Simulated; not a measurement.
# How InP expands on heating

InP, cubic, space group F4̄3m (No. 216), with a = 5.960 Å. Computed with PBE phonons from the program in the quasi-harmonic approximation.

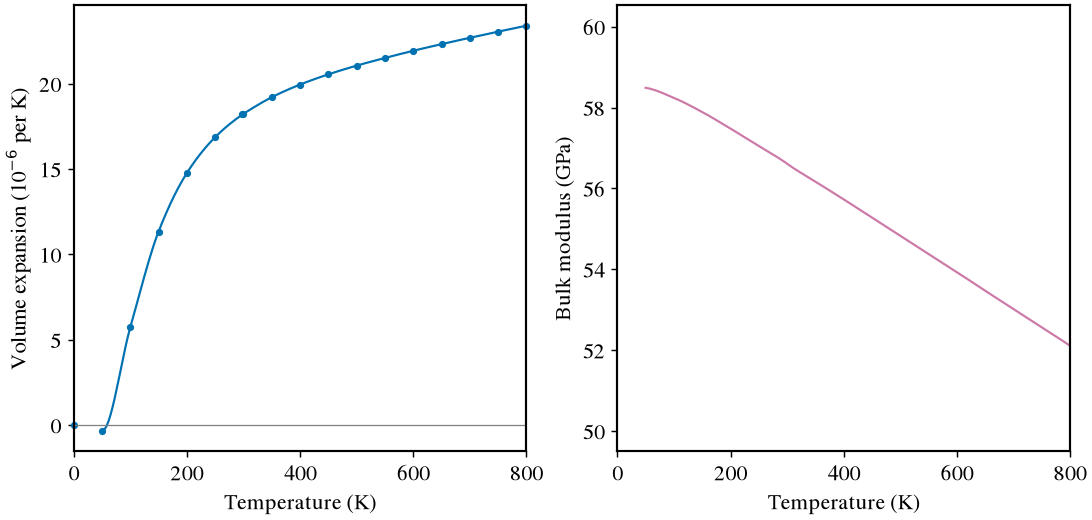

At 300 K the volume grows by 18.2 × 10⁻⁶ per kelvin, which is 6.1 × 10⁻⁶ for a length. Below about 60 K the coefficient is negative: there the crystal contracts as it warms. The bulk modulus falls from 59 GPa near 0 K to 52 GPa at 800 K. The quasi-harmonic approximation behind this lets the phonons depend on the volume and on nothing else, which fails near melting.

Run time: 15 min on 8 threads of Arm Neoverse V1, shared host (DFPT phonons and thermal expansion, PBE, InP, 2 atoms, k-mesh 12×12×12, cutoff 487.2 eV, q-mesh 4×4×4).
